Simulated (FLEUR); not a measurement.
## A series of single points on SnTe

System: SnTe (Fm-3m, 2 atoms in the cell).
Method: Kohn-Sham DFT of a periodic cell, revPBE with D3, all-electron, spin-polarised (FLEUR MaX-R8.1 (patched build s14)).

The 5 runs differ only in the geometry, by an even scaling of the cell at fixed fractional positions. The structure derives from an entry of the Crystallography Open Database.

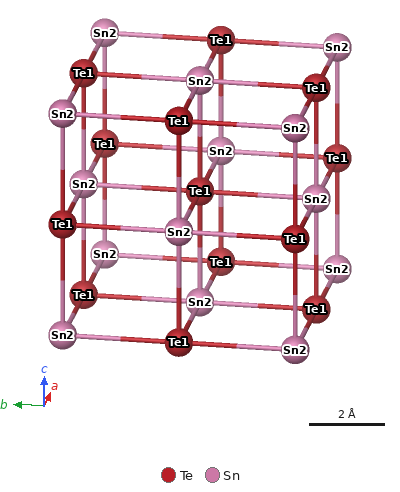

Figure 1. The structure of run 3 (ball-and-stick view of the cell 4 times as large as that of the calculation, set on its symmetry axes, seen at an oblique angle; atoms are numbered from 1 in the order of the input).

### Input of run 3
```
<?xml version="1.0" encoding="UTF-8" standalone="no"?>
<fleurInput fleurInputVersion="0.39">
   <comment>
      SnTe                                                                                                
   </comment>
   <calculationSetup>
      <cutoffs Kmax="3.8" Gmax="11.8" GmaxXC="11.8" numbands="0"/>
      <scfLoop itmax="60" minDistance="0.00001" maxIterBroyd="15" imix="Anderson" alpha="0.05" precondParam="0.0" spinf="2.0"/>
      <coreElectrons ctail="T" frcor="F" kcrel="0" coretail_lmax="0"/>
      <xcFunctional name="rpbe" relativisticCorrections="F"/>
      <magnetism jspins="2"/>
      <soc l_soc="F" theta="0.0" phi="0.0" spav="F"/>
      <expertModes spex="0" secvar="F" vdW="D3"/>
      <geometryOptimization l_f="F" forcealpha="1.0" forcemix="BFGS" epsdisp="0.00001" epsforce="0.00001"/>
      <ldaU l_linMix="F" mixParam="0.05" spinf="1.0"/>
   </calculationSetup>
   <cell>
      <bzIntegration valenceElectrons="44.0" mode="hist" fermiSmearingEnergy="0.00367493">
         <kPointListSelection listName="default-1"/>
         <!-- k-points included here -->
         <xi:include xmlns:xi="http://www.w3.org/2001/XInclude" href="kpts.xml"> </xi:include>
      </bzIntegration>
      <!-- symmetry operations included here -->
      <xi:include xmlns:xi="http://www.w3.org/2001/XInclude" href="sym.xml"> </xi:include>
      <bulkLattice scale="1.0000000000">
         <bravaisMatrix>
            <row-1>    0.0000000000000000     5.9542435596959100     5.9542435596959100</row-1>
            <row-2>    5.9542435596959100     0.0000000000000000     5.9542435596959100</row-2>
            <row-3>    5.9542435596959100     5.9542435596959100     0.0000000000000000</row-3>
         </bravaisMatrix>
      </bulkLattice>
   </cell>
   <atomSpecies>
      <species name="Tellurium .501" element="Te" atomicNumber="52">
         <mtSphere radius="2.66" gridPoints="879" logIncrement="0.015"/>
         <atomicCutoffs lmax="11" lnonsphr="8"/>
         <electronConfig flipSpins="F">
            <coreConfig>(1s1/2) (2s1/2) (2p1/2) (2p3/2) (3s1/2) (3p1/2) (3p3/2) (4s1/2) (3d3/2) (3d5/2)</coreConfig>
            <valenceConfig>(4p1/2) (4p3/2) (5s1/2) (4d3/2) (4d5/2) (5p1/2) (5p3/2)</valenceConfig>
            <stateOccupation state="(5p1/2)" spinUp="0.6666666666667" spinDown="0.6666666666667"/>
            <stateOccupation state="(5p3/2)" spinUp="1.5838333333333" spinDown="1.0828333333333"/>
         </electronConfig>
         <energyParameters s="5" p="5" d="5" f="4"/>
         <lo type="SCLO" l="1" n="4" eDeriv="0"/>
         <lo type="SCLO" l="1" n="4" eDeriv="1"/>
         <lo type="SCLO" l="2" n="4" eDeriv="0"/>
         <lo type="SCLO" l="2" n="4" eDeriv="1"/>
         <lo type="SCLO" l="0" n="5" eDeriv="2"/>
         <lo type="SCLO" l="3" n="4" eDeriv="2"/>
      </species>
      <species name="Tin (Sn)" element="Sn" atomicNumber="50">
         <mtSphere radius="2.66" gridPoints="879" logIncrement="0.015"/>
         <atomicCutoffs lmax="11" lnonsphr="8"/>
         <electronConfig flipSpins="F">
            <coreConfig>(1s1/2) (2s1/2) (2p1/2) (2p3/2) (3s1/2) (3p1/2) (3p3/2) (3d3/2) (3d5/2)</coreConfig>
            <valenceConfig>(4s1/2) (4p1/2) (4p3/2) (5s1/2) (4d3/2) (4d5/2) (5p1/2) (5p3/2)</valenceConfig>
            <stateOccupation state="(5p1/2)" spinUp="0.333333" spinDown="0.333333"/>
            <stateOccupation state="(5p3/2)" spinUp="0.666667" spinDown="0.666667"/>
         </electronConfig>
         <energyParameters s="5" p="5" d="4" f="4"/>
         <lo type="SCLO" l="0" n="4" eDeriv="0"/>
         <lo type="SCLO" l="1" n="4" eDeriv="0"/>
         <lo type="SCLO" l="1" n="4" eDeriv="1"/>
         <lo type="SCLO" l="2" n="4" eDeriv="2"/>
         <lo type="SCLO" l="3" n="4" eDeriv="2"/>
      </species>
   </atomSpecies>
   <atomGroups>
      <atomGroup species="Tellurium .501">
         <relPos label="                   1">1.000/2.000 1.000/2.000 1.000/2.000</relPos>
         <force calculate="T" relaxXYZ="TTT"/>
      </atomGroup>
      <atomGroup species="Tin (Sn)">
         <relPos label="                   2">.0000000000 .0000000000 .0000000000</relPos>
         <force calculate="T" relaxXYZ="TTT"/>
      </atomGroup>
   </atomGroups>
   <output dos="F" band="F" slice="F">
      <checks vchk="F" cdinf="F"/>
      <bandDOS minEnergy="-.5*Htr" maxEnergy="0.5*Htr" sigma="0.015" storeEVData="T"/>
      <vacuumDOS vacdos="F" integ="F" star="F" nstars="0" locx1="0.0" locy1="0.0" locx2="0.0" locy2="0.0" nstm="0" tworkf="0.0"/>
      <unfoldingBand unfoldBand="F" supercellX="1" supercellY="1" supercellZ="1"/>
      <plotting iplot="0" polar="F">
         <plot TwoD="T" vec1="  1.0  0.0  0.0" vec2="  0.0  1.0  0.0" vec3="  0.0  0.0  1.0" zero="  0.0  0.0  0.0" file="plot"/>
      </plotting>
      <chargeDensitySlicing numkpt="0" minEigenval="0.0" maxEigenval="0.0" nnne="0" pallst="F"/>
      <specialOutput eonly="F"/>
      <magneticCircularDichroism mcd="F" energyLo="-10.0" energyUp="0.0"/>
   </output>
  <!-- We include the file relax.xml here to enable relaxations (see documentation) -->
  <xi:include xmlns:xi="http://www.w3.org/2001/XInclude" href="relax.xml"> <xi:fallback/> </xi:include>
</fleurInput>
```

Command:
```bash
inpgen -f crystal.txt -profile fastHighL; fleur
```

Run 4 has the same physical settings and fractional positions; its lattice vectors (Å) are:
```
   0.000000    3.192313    3.192313
   3.192313    0.000000    3.192313
   3.192313    3.192313    0.000000
```

### Results, with one run withheld

| run | volume per atom (Å³) | free energy per atom, from the lowest run given (meV) | gap on the mesh (eV) |
| --- | --- | --- | --- |
| 1 | 29.404 | 62.33 | 0.58 |
| 2 | 30.030 | 41.60 | 0.62 |
| 3 | 31.281 | 13.66 | 0.66 |
| 4 | 32.532 | ? | ? |
| 5 | 33.158 | 0.00 | 0.67 |

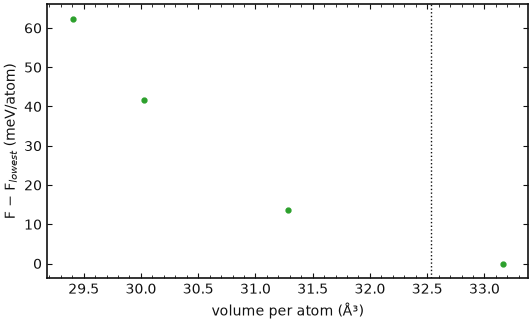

Figure 2. Free energy per atom of the runs given; the dotted line marks run 4.

What should run 4 give?

A quadratic polynomial in V^(−2/3) (the Birch–Murnaghan form), fitted to the 4 runs given, misses them by at most 0.03 meV per atom. With x = V^(−2/3) − 0.10152 Å⁻², it reads F = 20.097 + 8872.6 x + 9.7864e+05 x² (meV per atom). At run 4 it gives 1.26 meV per atom, and the run itself gives 1.26. The fit has its minimum at 33.108 Å³ per atom, where V d²F/dV² gives 39.6 GPa: the bulk modulus at this level, since symmetry fixes the shape and the positions. The gap on the mesh goes, without turning, from 0.58 eV in run 1 to 0.67 eV in run 5; run 4 has 0.67 eV. These are gaps of this functional on this mesh, which can miss the band edges; they aren't the measured gap.

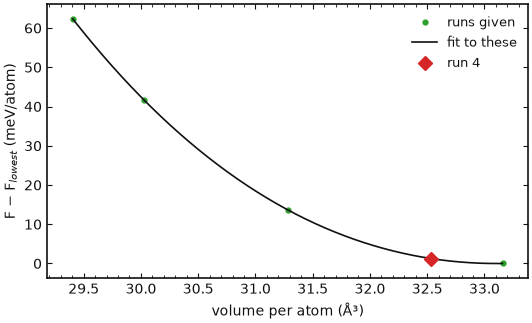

Figure 3. The fit and the withheld run.

### Output (run 4)
```
Welcome to FLEUR        (www.flapw.de)
      MaX-Release 8.1          (www.max-centre.eu)

 ========== k-point set info ==========
 Selected k-point list: default-1
 k-point list type: mesh
 7 x 7 x 7
 Number of k points: 20

 ------------Calculation Setup---------------------------
 Number of OMP-threads    :            1
 Number of basis functions:          502
 Approximate size of matrices (H+S) per k-point:         0.004 GB
 --------------------------------------------------------

 Iteration:     1   Distance:       3.99213759 me/bohr^3

 Iteration:     2   Distance:       3.72462438 me/bohr^3

 Iteration:     3   Distance:       1.74580853 me/bohr^3

 Iteration:     4   Distance:       0.65194593 me/bohr^3

 Iteration:     5   Distance:       0.52813743 me/bohr^3

 Iteration:     6   Distance:       0.08090033 me/bohr^3

 Iteration:     7   Distance:       0.07637010 me/bohr^3

 Iteration:     8   Distance:       0.02237179 me/bohr^3

 Iteration:     9   Distance:       0.01574772 me/bohr^3

 Iteration:    10   Distance:       0.01383373 me/bohr^3

 Iteration:    11   Distance:       0.00195706 me/bohr^3

 Iteration:    12   Distance:       0.00063252 me/bohr^3

 Iteration:    13   Distance:       0.00023999 me/bohr^3

 Iteration:    14   Distance:       0.00004043 me/bohr^3

 Iteration:    15   Distance:       0.00004348 me/bohr^3

 Iteration:    16   Distance:       0.00004185 me/bohr^3

 Iteration:    17   Distance:       0.00001865 me/bohr^3

 Iteration:    18   Distance:       0.00000753 me/bohr^3

 ********************************************************************
 Run finished successfully
 Stop message:
   all done
 ********************************************************************
```

Notes: Points of doubt noted for this run: d3 has one parameter set and misses the reference program.

Time and hardware: 5 timed runs behind this (revPBE+D3 equation of state; inputs of 2 atoms) took 44 to 52 s of wall time each (median 47 s), on one thread of Intel Xeon 6975P-C (Granite Rapids). The hosts were shared, so the times are rough.
